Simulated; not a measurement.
# F_O in Al2O3 (R-3c): charge-transition levels and formation energies, part 2 of 2

Charge states of F_O in Al2O3 (R-3c), set against the band edges. Model: a cell of 80 host atoms with 1 O taken out and 1 F put in.

Place-levels on PBEsol runs: charge-transition levels and formation energies with image-charge correction and potential alignment at the atomic sites; PAW set soft_1.

So far: The structure; The runs of each charge state; place-levels, PBEsol.

## 3. place-levels, PBEsol (continued)

Levels between the charges placed, in eV above the valence top:

```
        gap (eV)  (+1/0)  (0/−1)
PBEsol      6.04    6.05    6.04
```

Corrections by state:

```
charge  moment (μB)  image terms and alignment (eV)  band filling (eV)                                ε used  over the lowest of its charge, as the program ranks them, band filling apart (eV)
    +1          0.0                           0.222                  -  principal values (9.66, 9.66, 11.75)                                                                              0.000
     0          1.0                           0.000             -0.542                                     -                                                                              0.000
    −1          0.0                           0.100             -1.429  principal values (9.66, 9.66, 11.75)                                                                              0.000
```

The charged structures listed were also run neutral, and place-levels reads from each pair, by the potential or the spins, how wide the charge is by which they differ; that can be the carrier of either run.

```
charge  rms radius (Å)  spread where it is widest against the cell (Å)  wide from (Å)  reading
    +1             4.3                                            2.53           1.36     wide
    −1             4.6                                            2.74           1.36     wide
```

The neutral runs of these pairs need not share the spin of the lowest neutral state, and very wide values only mean spread over the cell.

From the program's caveats on the states, each cut to its opening words:

- charge +1: it parts from the run at its places by a charge that spreads by about 2.5 Å along one vector (1.4 Å or more is wide), by its potential at epsilon [3.29, 3.29, [...]
- charge 0 (1 μB): a band-filling correction moves a carrier to the host's band edge, which changes its energy by -0.542 eV
- charge 0 (1 μB): its moments are held at its close (magnetization.spin_locking), by a field of 0.400 eV a Bohr magneton, and its energy and levels are of the state that this [...]
- charge −1: how wide its charge is, is not read beside other atoms or cores, and a band state would take no correction
- charge −1: a band-filling correction moves a carrier to the host's band edge, which changes its energy by -1.429 eV
- charge −1: the host's ions (past the first shell or, of a walk that freed a part, those that it held) aren't shown at rest: they stand up to 0.049 Å off their sites, 0.23 [...]

Chemical potentials of the elements' reference phases, run alike. Formation energies (elemental references), with the Fermi level at the valence top and at the conduction bottom (gap 6.04 eV):

```
charge  at valence top (eV)  at conduction bottom (eV)  correction included (eV)
    +1                -2.22                       3.82                      0.22
     0                 3.83                       3.83                     -0.54
    −1                 9.87                       3.83                     -1.33
```

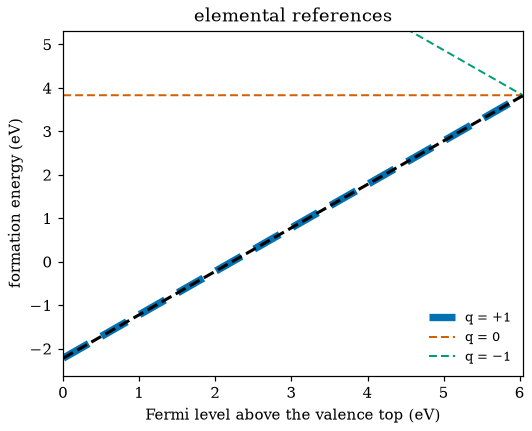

Formation energy against Fermi level; the thick line follows the lowest charge state.

Charge transition levels, in eV, zero at the valence-band top of the host:

```
     conduction bottom  valence top
F_O               6.04         0.00
```

```
       level  energy (eV)
F_O  (+1/−1)         6.04
```

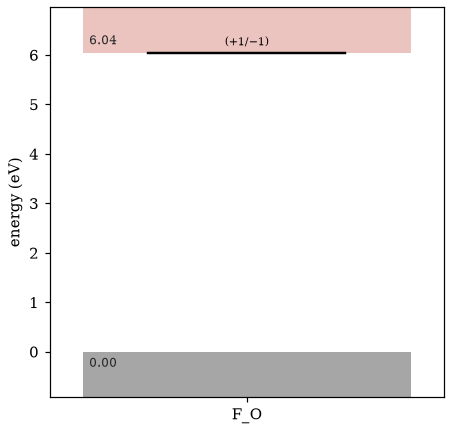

Charge transition levels. Shaded: valence and conduction bands.

## 4. The same at the relaxations' own k-points

The relaxations' own energies give the levels at their sampling, for comparison.

File levels.relax_mesh.yaml:

```yaml
host:
  run: host.relax.run
states: [qm1.relax.run, q0_M1.relax.run, qp1.relax.run]
chemical_potentials:
  O:
    energy: -558.291301
    dataset: <sha256 of the dataset>
  F:
    energy: -797.650638
    dataset: "<sha256 of the dataset>"
```

Launch:

```sh
$ dft place-levels levels.relax_mesh.yaml -- --threads 4 --pin off --max-ram 7536MiB
```

Output:

```text
(+1/0) 5.952 eV above the valence edge, 0.085 eV under the conduction edge
[...]
formation energy of charge +1: -2.220 eV with the Fermi level at the valence edge
formation energy of charge 0: +3.731 eV with the Fermi level at the valence edge
formation energy of charge -1: +9.795 eV with the Fermi level at the valence edge
  edges by pbesol, gap 6.036 eV; the host is sampled to repeats of 9.55 Å
[... the lines on each state left out ...]
```

Wall time 0.26 s (4 threads of Intel Xeon Platinum 8175M at 2.50GHz (Skylake/Cascade Lake), shared host).

Levels between neighbouring charges, in eV above the valence top:

```
                        gap (eV)  (+1/0)  (0/−1)
one point at (¼, ¼, ¼)      6.04    5.95    6.06
  a 2×2×2 shifted mesh      6.04    6.05    6.04
```

Going from one point at (¼, ¼, ¼) to a 2×2×2 shifted mesh moves formation energies against the elements by up to 0.10 eV; band-filling terms, which differ between samplings, are in these energies.

## 5. What came out

| Item | Value |
| --- | --- |
| gap of the host | 6.04 eV (PBEsol) |
| level (plus 1/0) | 6.05 eV above the valence top, past the conduction bottom, not a change between lowest states (6.59 eV above the valence top without the band-filling term) |
| level (0/minus 1) | 6.04 eV above the valence top, at the conduction bottom, not a change between lowest states (6.93 eV above the valence top without the band-filling term) |
| lowest of the charges placed, just above the valence top (0.02 eV) | +1 |
| lowest of the charges placed, just below the conduction bottom (0.02 eV) | +1 |
| lowest formation energy at mid-gap of the charges run, elemental references | 0.80 eV |

What this shows: Of the charges placed (−1, 0 and +1), +1 is the lowest from 0.02 eV above the valence top to 0.02 eV below the conduction bottom, a gap of 6.04 eV. Charges above +1 were not placed, so these runs say nothing of levels that involve them. States placed: +1 at 0 μB; 0 at 1 μB; −1 at 0 μB. Other spin states or structures, where not listed, weren't placed. The program finds carriers beyond a band edge of the host and adds a band-filling term at charge −1 (-1.43 eV) and 0 (-0.54 eV); steps to such a charge show no bound level, and a defect level inside a band would be read the same way. F is taken at its element; compounds, which aren't counted here, bound the chemical potentials and would shift these formation energies. Going from one point at (¼, ¼, ¼) to a 2×2×2 shifted mesh moves formation energies against the elements by up to 0.10 eV; band-filling terms, which differ between samplings, are in these energies. Keep in mind: PBEsol makes the gap too small and tends to spread out bound carriers; where a gas molecule sets a chemical potential or the host's formation energy, its binding is uncorrected; force components of up to 0.29 eV/Å remain in a run at the final settings.

Calculation against experiment:

| quantity | measured | PBEsol |
| --- | --- | --- |
| band gap (least gap of the host; the measured gap is an optical one, which needn't be the least gap) (eV) | 8.7 | 6.04 (-2.66 eV) |

Measured values from pmc:5906618 (2018).

**Verdict.** The band gap is off by -2.66 eV: a clear miss. Local and semilocal functionals usually give gaps below the measured ones. An optical gap can lie under the band gap by the exciton's binding. Zero-point and thermal motion shift the measured gap.

[Logs are printed without paths, hosts, clocks, repeated set-up lines and the standing remarks that a program may print on its own settings, such as how far it seeks lower states.]

[Hosts, paths, dates, database ids (printed as entryN), source tags and the programs' standing remarks are cut or masked in the printed files.]

[Where a table of states has a column of steps, it counts the stored structures, which are thinned; the runs took as many ionic steps or more.]

[A defect's name tells the site on which it was built; relaxed atoms can leave that site.]

[For some hosts the program warned that the k-mesh of the response run may be too coarse for force constants and the static dielectric constant; such warnings are not shown here.]
